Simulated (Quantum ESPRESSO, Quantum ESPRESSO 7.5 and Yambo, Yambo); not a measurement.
# Mg2Si (Fm-3m): G0W0 with Yambo, start to end

Wanted: ground state, empty states, screening and self-energy for Mg2Si (Fm-3m).

Program: Quantum ESPRESSO 7.5 and Yambo 5.3.0. Level of theory: PBE and many-body steps on it, plane waves. Results are calculated unless marked as measured.

## Step 1: Starting point

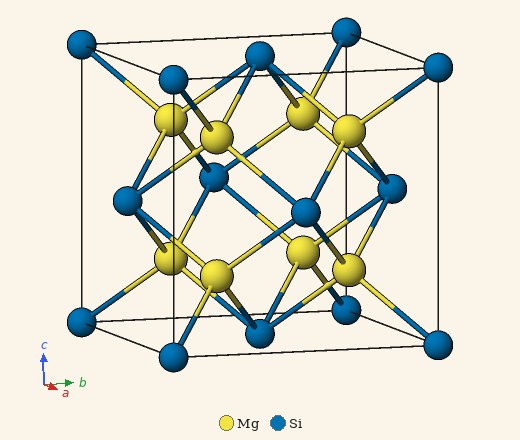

The starting structure, seen slightly off an axis (magnesium yellow, silicon blue). This picture shows the conventional cell, with its axes. Some periodic images of atoms are drawn too.

The cell and positions come from the Crystallography Open Database and are kept as given unless a step says otherwise.

## Step 2: Ground state

This step: Quantum ESPRESSO 7.5; DFT, PBE, plane waves, norm-conserving pseudopotentials.

The ground-state density comes first.

pw.in

```
&control
  calculation = 'scf'
  prefix = 'x'
  outdir = 'o'
  pseudo_dir = 'pseudo'
/
&system
  ibrav = 0
  nat = 3
  ntyp = 2
  ecutwfc = 76.0
  nbnd = 17
  force_symmorphic = .true.
/
&electrons
  conv_thr = 1e-10
  electron_maxstep = 80
  mixing_beta = 0.5
/
ATOMIC_SPECIES
  Mg 24.305 Mg.upf
  Si 28.085 Si.upf
CELL_PARAMETERS angstrom
  -0.0000000000 3.1750000000 3.1750000000
  3.1750000000 -0.0000000000 3.1750000000
  3.1750000000 3.1750000000 -0.0000000000
ATOMIC_POSITIONS crystal
  Mg 0.2500000000 0.2500000000 0.2500000000
  Mg 0.7500000000 0.7500000000 0.7500000000
  Si 0.0000000000 0.0000000000 0.0000000000
K_POINTS automatic
  6 6 6 0 0 0
```

Started as:

```console
$ OMP_NUM_THREADS=1 mpirun -n 8 pw.x -nk 8 -in pw.in > pw.out
```

Output:

```text
Program PWSCF v.7.5 starts

     This program is part of the open-source Quantum ESPRESSO suite
     for quantum simulation of materials; please cite
         "P. Giannozzi et al., J. Phys.:Condens. Matter 21 395502 (2009);
         "P. Giannozzi et al., J. Phys.:Condens. Matter 29 465901 (2017);
         "P. Giannozzi et al., J. Chem. Phys. 152 154105 (2020);
     in publications or presentations arising from this work. More details at
     Message from routine setup:
     using ibrav=0 with symmetry is DISCOURAGED, use correct ibrav instead

     G-vector sticks info

     bravais-lattice index     =            0
     lattice parameter (alat)  =       8.4851  a.u.
     unit-cell volume          =     431.9742 (a.u.)^3
     number of atoms/cell      =            3
     number of atomic types    =            2
     number of electrons       =        24.00
     number of Kohn-Sham states=           17
     kinetic-energy cutoff     =      76.0000  Ry
     charge density cutoff     =     304.0000  Ry
     scf convergence threshold =      1.0E-10
     mixing beta               =       0.5000
     number of iterations used =            8  plain     mixing
     Exchange-correlation= PBE
                           (   1   4   3   4   0   0   0)

     celldm(1)=   8.485112  celldm(2)=   0.000000  celldm(3)=   0.000000
     celldm(4)=   0.000000  celldm(5)=   0.000000  celldm(6)=   0.000000

     crystal axes: (cart. coord. in units of alat)
               a(1) = (  -0.000000   0.707107   0.707107 )
               a(2) = (   0.707107  -0.000000   0.707107 )
               a(3) = (   0.707107   0.707107  -0.000000 )

     reciprocal axes: (cart. coord. in units 2 pi/alat)
               b(1) = ( -0.707107  0.707107  0.707107 )
               b(2) = (  0.707107 -0.707107  0.707107 )
               b(3) = (  0.707107  0.707107 -0.707107 )
     Pseudo is Norm-conserving, Zval = 10.0
     Generated using ONCVPSP code by D. R. Hamann
     Using radial grid of 1510 points,  4 beta functions with:
     Pseudo is Norm-conserving + core correction, Zval =  4.0
     Generated using ONCVPSP code by D. R. Hamann
     Using radial grid of 1510 points,  6 beta functions with:
     Mg               10.00    24.30500     Mg( 1.00)
     Si                4.00    28.08500     Si( 1.00)

     48 Sym. Ops., with inversion, found

   Cartesian axes

     site n.     atom                  positions (alat units)
         1        Mg     tau(   1) = (   0.3535534   0.3535534   0.3535534  )
         2        Mg     tau(   2) = (   1.0606602   1.0606602   1.0606602  )
         3        Si     tau(   3) = (   0.0000000   0.0000000   0.0000000  )

     number of k points=    16
                       cart. coord. in units 2pi/alat
        k(    1) = (   0.0000000   0.0000000   0.0000000), wk =   0.0092593
        k(    2) = (   0.1178511   0.1178511  -0.1178511), wk =   0.0740741
        k(    3) = (   0.2357023   0.2357023  -0.2357023), wk =   0.0740741
        k(    4) = (  -0.3535534  -0.3535534   0.3535534), wk =   0.0370370
        k(    5) = (   0.2357023   0.0000000  -0.0000000), wk =   0.0555556
        k(    6) = (   0.3535534   0.1178511  -0.1178511), wk =   0.2222222
        k(    7) = (  -0.2357023  -0.4714045   0.4714045), wk =   0.2222222
        k(    8) = (  -0.1178511  -0.3535534   0.3535534), wk =   0.2222222
        k(    9) = (   0.0000000  -0.2357023   0.2357023), wk =   0.1111111
        k(   10) = (   0.4714045   0.0000000  -0.0000000), wk =   0.0555556
     [... 4 further rows ...]
        k(   15) = (  -0.1178511  -0.3535534   0.5892557), wk =   0.2222222
        k(   16) = (  -0.7071068   0.2357023   0.0000000), wk =   0.1111111

     Dense  grid:    38781 G-vectors     FFT dimensions: (  48,  48,  48)

     Initial potential from superposition of free atoms

     starting charge      23.9978, renormalised to      24.0000
     Starting wfcs are   14 randomized atomic wfcs +    3 random wfcs

     per-process dynamical memory:    29.9 Mb

     Self-consistent Calculation

     iteration #  1     ecut=    76.00 Ry     beta= 0.50

     Threshold (ethr) on eigenvalues was too large:
     Diagonalizing with lowered threshold

     total energy              =    -246.05477523 Ry
     estimated scf accuracy    <       0.13675698 Ry

     iteration #  2     ecut=    76.00 Ry     beta= 0.50

     total energy              =    -246.07965744 Ry
     estimated scf accuracy    <       0.00522825 Ry

     iteration #  3     ecut=    76.00 Ry     beta= 0.50

     total energy              =    -246.07978461 Ry
     estimated scf accuracy    <       0.00130217 Ry

     iteration #  4     ecut=    76.00 Ry     beta= 0.50

     total energy              =    -246.07981346 Ry
     estimated scf accuracy    <       0.00002042 Ry

     iteration #  5     ecut=    76.00 Ry     beta= 0.50

     total energy              =    -246.07981792 Ry
     estimated scf accuracy    <       0.00000041 Ry

     iteration #  6     ecut=    76.00 Ry     beta= 0.50

     total energy              =    -246.07981797 Ry
     estimated scf accuracy    <       0.00000013 Ry

     iteration #  7     ecut=    76.00 Ry     beta= 0.50

     total energy              =    -246.07981801 Ry
     estimated scf accuracy    <          6.7E-09 Ry

     iteration #  8     ecut=    76.00 Ry     beta= 0.50

     total energy              =    -246.07981801 Ry
     estimated scf accuracy    <          1.9E-10 Ry

     iteration #  9     ecut=    76.00 Ry     beta= 0.50

     total energy              =    -246.07981801 Ry
     estimated scf accuracy    <          2.6E-10 Ry

     iteration # 10     ecut=    76.00 Ry     beta= 0.50

     End of self-consistent calculation

          k = 0.0000 0.0000 0.0000 (  4909 PWs)   bands (ev):

   -70.1138 -70.1107 -36.8900 -36.8900 -36.8900 -36.8756 -36.8756 -36.8756
    -3.2564   5.8639   5.8639   5.8639   7.7251   8.4277   8.4277   8.4277
    12.3402

          k = 0.1179 0.1179-0.1179 (  4834 PWs)   bands (ev):

   -70.1136 -70.1109 -36.8890 -36.8888 -36.8888 -36.8765 -36.8764 -36.8764
    -3.0084   4.1571   5.6161   5.6161   7.7811   8.8332   8.8332   9.6747
    10.7714

          k = 0.2357 0.2357-0.2357 (  4813 PWs)   bands (ev):

   -70.1130 -70.1115 -36.8865 -36.8863 -36.8863 -36.8789 -36.8789 -36.8789
    -2.3475   2.1103   5.2837   5.2837   7.2990   8.6822   8.6822  11.0727
    11.6509

          k =-0.3536-0.3536 0.3536 (  4850 PWs)   bands (ev):

     [... further k-points ...]

     highest occupied, lowest unoccupied level (ev):     5.8639    6.0666

!    total energy              =    -246.07981801 Ry
     estimated scf accuracy    <          4.3E-12 Ry

     The total energy is the sum of the following terms:
     one-electron contribution =    -192.31397284 Ry
     hartree contribution      =      92.43670467 Ry
     xc contribution           =     -34.81811874 Ry
     ewald contribution        =    -111.38443110 Ry

     convergence has been achieved in  10 iterations

     XML data file, charge density, pseudopotentials, collected wavefunctions

=------------------------------------------------------------------------------=
   JOB DONE.
=------------------------------------------------------------------------------=
```

Wall time 3.4 s (8 MPI ranks of Arm Neoverse V2, shared host); peak memory 0.53 GiB.

This step gave:

```
total energy               : -3348.0865 eV
gap                        : 0.2028 eV
k of the valence top       : 0, 0, 0
k of the conduction bottom : 0, -0.5, -0.5
least direct gap           : 1.861 eV
```

The gap is indirect, with the least direct gap 1.66 eV higher.

## Step 3: Bands along the symmetry lines

The cheap functional maps the bands first; the places of the edges decide which points the dearer methods must see.

pw.in

```
&control
  calculation = 'bands'
  prefix = 'x'
  outdir = 'o'
  pseudo_dir = 'pseudo'
/
&system
  ibrav = 0
  nat = 3
  ntyp = 2
  ecutwfc = 76.0
  nbnd = 18
  force_symmorphic = .true.
/
&electrons
  conv_thr = 1e-9
  electron_maxstep = 80
  diago_full_acc = .true.
  diago_thr_init = 5e-6
/
ATOMIC_SPECIES
  Mg 24.305 Mg.upf
  Si 28.085 Si.upf
CELL_PARAMETERS angstrom
  -0.0000000000 3.1750000000 3.1750000000
  3.1750000000 -0.0000000000 3.1750000000
  3.1750000000 3.1750000000 -0.0000000000
ATOMIC_POSITIONS crystal
  Mg 0.2500000000 0.2500000000 0.2500000000
  Mg 0.7500000000 0.7500000000 0.7500000000
  Si 0.0000000000 0.0000000000 0.0000000000
K_POINTS crystal
  50
  0.00000000 0.00000000 0.00000000 1
  0.06250000 0.00000000 0.06250000 1
  0.12500000 0.00000000 0.12500000 1
  0.18750000 0.00000000 0.18750000 1
  0.25000000 0.00000000 0.25000000 1
  0.31250000 0.00000000 0.31250000 1
  0.37500000 0.00000000 0.37500000 1
  0.43750000 0.00000000 0.43750000 1
  0.50000000 0.00000000 0.50000000 1
  0.51562500 0.03125000 0.51562500 1
  0.53125000 0.06250000 0.53125000 1
  0.54687500 0.09375000 0.54687500 1
  0.56250000 0.12500000 0.56250000 1
  0.57812500 0.15625000 0.57812500 1
  0.59375000 0.18750000 0.59375000 1
  0.60937500 0.21875000 0.60937500 1
  0.62500000 0.25000000 0.62500000 1
  0.37500000 0.37500000 0.75000000 1
  0.32812500 0.32812500 0.65625000 1
  0.28125000 0.28125000 0.56250000 1
  0.23437500 0.23437500 0.46875000 1
  0.18750000 0.18750000 0.37500000 1
  0.14062500 0.14062500 0.28125000 1
  0.09375000 0.09375000 0.18750000 1
  0.04687500 0.04687500 0.09375000 1
  0.00000000 0.00000000 0.00000000 1
  0.06250000 0.06250000 0.06250000 1
  0.12500000 0.12500000 0.12500000 1
  0.18750000 0.18750000 0.18750000 1
  0.25000000 0.25000000 0.25000000 1
  0.31250000 0.31250000 0.31250000 1
  0.37500000 0.37500000 0.37500000 1
  0.43750000 0.43750000 0.43750000 1
  0.50000000 0.50000000 0.50000000 1
  0.50000000 0.46875000 0.53125000 1
  0.50000000 0.43750000 0.56250000 1
  0.50000000 0.40625000 0.59375000 1
  0.50000000 0.37500000 0.62500000 1
  0.50000000 0.34375000 0.65625000 1
  0.50000000 0.31250000 0.68750000 1
  0.50000000 0.28125000 0.71875000 1
  0.50000000 0.25000000 0.75000000 1
  0.50000000 0.21875000 0.71875000 1
  0.50000000 0.18750000 0.68750000 1
  0.50000000 0.15625000 0.65625000 1
  0.50000000 0.12500000 0.62500000 1
  0.50000000 0.09375000 0.59375000 1
  0.50000000 0.06250000 0.56250000 1
  0.50000000 0.03125000 0.53125000 1
  0.50000000 0.00000000 0.50000000 1
```

Output:

```text
[banner, memory and clock lines left out]
Program PWSCF v.7.5 starts

     Atomic positions and unit cell read from directory:
     o/x.save/

     Message from routine setup:
     using ibrav=0 with symmetry is DISCOURAGED, use correct ibrav instead

     G-vector sticks info

     bravais-lattice index     =            0
     lattice parameter (alat)  =       8.4851  a.u.
     unit-cell volume          =     431.9742 (a.u.)^3
     number of atoms/cell      =            3
     number of atomic types    =            2
     number of electrons       =        24.00
     number of Kohn-Sham states=           18
     kinetic-energy cutoff     =      76.0000  Ry
     charge density cutoff     =     304.0000  Ry
     Exchange-correlation= PBE
                           (   1   4   3   4   0   0   0)

     celldm(1)=   8.485112  celldm(2)=   0.000000  celldm(3)=   0.000000
     celldm(4)=   0.000000  celldm(5)=   0.000000  celldm(6)=   0.000000

     crystal axes: (cart. coord. in units of alat)
               a(1) = (  -0.000000   0.707107   0.707107 )
               a(2) = (   0.707107  -0.000000   0.707107 )
               a(3) = (   0.707107   0.707107  -0.000000 )

     reciprocal axes: (cart. coord. in units 2 pi/alat)
               b(1) = ( -0.707107  0.707107  0.707107 )
               b(2) = (  0.707107 -0.707107  0.707107 )
               b(3) = (  0.707107  0.707107 -0.707107 )
     Pseudo is Norm-conserving, Zval = 10.0
     Generated using ONCVPSP code by D. R. Hamann
     Using radial grid of 1510 points,  4 beta functions with:
     Pseudo is Norm-conserving + core correction, Zval =  4.0
     Generated using ONCVPSP code by D. R. Hamann
     Using radial grid of 1510 points,  6 beta functions with:
     Mg               10.00    24.30500     Mg( 1.00)
     Si                4.00    28.08500     Si( 1.00)

     48 Sym. Ops., with inversion, found

   Cartesian axes

     site n.     atom                  positions (alat units)
         1        Mg     tau(   1) = (   0.3535534   0.3535534   0.3535534  )
         2        Mg     tau(   2) = (   1.0606602   1.0606602   1.0606602  )
         3        Si     tau(   3) = (   0.0000000   0.0000000   0.0000000  )

     number of k points=    50
                       cart. coord. in units 2pi/alat
        k(    1) = (   0.0000000   0.0000000   0.0000000), wk =   0.0400000
        k(    2) = (   0.0000000   0.0883883   0.0000000), wk =   0.0400000
        k(    3) = (   0.0000000   0.1767767   0.0000000), wk =   0.0400000
[...]
[... 38 further rows ...]
        k(   49) = (   0.0441942   0.7071068   0.0000000), wk =   0.0400000
        k(   50) = (   0.0000000   0.7071068   0.0000000), wk =   0.0400000

     Dense  grid:    38781 G-vectors     FFT dimensions: (  48,  48,  48)

     The potential is recalculated from file :
     o/x.save/charge-density

     Starting wfcs are   14 randomized atomic wfcs +    4 random wfcs

     Band Structure Calculation

     End of band structure calculation

          k = 0.0000 0.0000 0.0000 (  4909 PWs)   bands (ev):

   -70.1138 -70.1107 -36.8900 -36.8900 -36.8900 -36.8756 -36.8756 -36.8756
    -3.2564   5.8639   5.8639   5.8639   7.7251   8.4277   8.4277   8.4277
    11.5363  11.5363

          k = 0.0000 0.0884 0.0000 (  4865 PWs)   bands (ev):

   -70.1138 -70.1108 -36.8900 -36.8900 -36.8890 -36.8761 -36.8755 -36.8755
[...]
10.9482  11.5931

          k = 0.0000 0.1768 0.0000 (  4841 PWs)   bands (ev):

[...]
10.1448  11.7634

          k =-0.0000 0.2652 0.0000 (  4837 PWs)   bands (ev):

[...]
k = 0.0000 0.4419-0.0000 (  4829 PWs)   bands (ev):

[...]
k =-0.0000 0.5303 0.0000 (  4840 PWs)   bands (ev):

[...]
k = 0.0000 0.6187-0.0000 (  4828 PWs)   bands (ev):

[...]
k = 0.4640 0.4640-0.0000 (  4826 PWs)   bands (ev):

[...]
k = 0.3315 0.3315-0.0000 (  4828 PWs)   bands (ev):

[...]
k = 0.3094 0.7071-0.0000 (  4838 PWs)   bands (ev):

[...]
k = 0.2210 0.7071-0.0000 (  4836 PWs)   bands (ev):

[...]
k = 0.1768 0.7071-0.0000 (  4840 PWs)   bands (ev):

[...]
k = 0.0442 0.7071 0.0000 (  4834 PWs)   bands (ev):

[...]
13.8208  14.2762

          k = 0.0000 0.7071 0.0000 (  4824 PWs)   bands (ev):

   -70.1128 -70.1118 -36.8937 -36.8915 -36.8915 -36.8738 -36.8738 -36.8723
    -1.2661   1.4251   3.9164   3.9164   6.0666   6.2711  13.8012  13.8012
    14.2737  14.2737

     XML data file, pseudopotentials, collected wavefunctions
```

Run time: 3 s. Hardware: 8 MPI ranks; peak memory 0.47 GiB; 24 s of CPU time.

Numbers from this step:

```
gap                        : 0.2027 eV
k of the valence top       : 0, 0, 0
k of the conduction bottom : 0.5, 0, 0.5
least direct gap           : 1.861 eV
```

The gap is 0.203 eV, as in the run before at this level.

The electronic bands at the labelled points (eV, zero at the top of the highest filled band):

```csv
point,band 9,band 10,band 11,band 12,band 13,band 14,band 15,band 16
Γ,-9.12,0.00,0.00,0.00,1.86,2.56,2.56,2.56
X,-7.13,-4.44,-1.95,-1.95,0.20,0.41,7.94,7.94
U,-7.15,-4.01,-3.44,-1.63,0.70,2.98,5.86,6.08
jump to K,-7.15,-4.01,-3.44,-1.63,0.70,2.98,5.86,6.08
Γ,-9.12,0.00,0.00,0.00,1.86,2.56,2.56,2.56
L,-7.69,-4.76,-0.70,-0.70,1.25,2.55,2.55,5.01
W,-7.08,-3.60,-3.60,-2.66,2.67,3.57,3.57,3.90
X,-7.13,-4.44,-1.95,-1.95,0.20,0.41,7.94,7.94
```

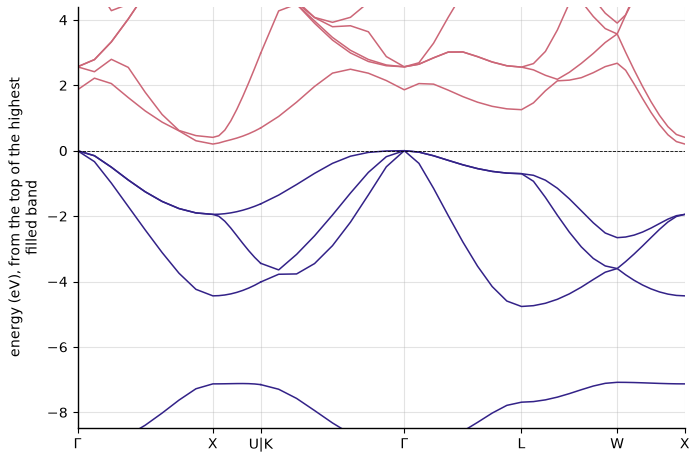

Electronic bands along the path; lines of filled and empty bands in two colours.

[end of part 1 of 3]

[Paths, hosts, dates, memory and timing lines, banners, echoed tables and standing remarks are left out of the program output.]

[Logs are printed without paths, hosts, clocks, repeated set-up lines and the standing remarks that a program may print on its own settings, such as how far it seeks lower states.]

[Runs of the session that timed out or met a known fault of the program may be left out.]

[Hosts, paths, dates, database ids (printed as entryN), source tags and the programs' standing remarks are cut or masked in the printed files.]
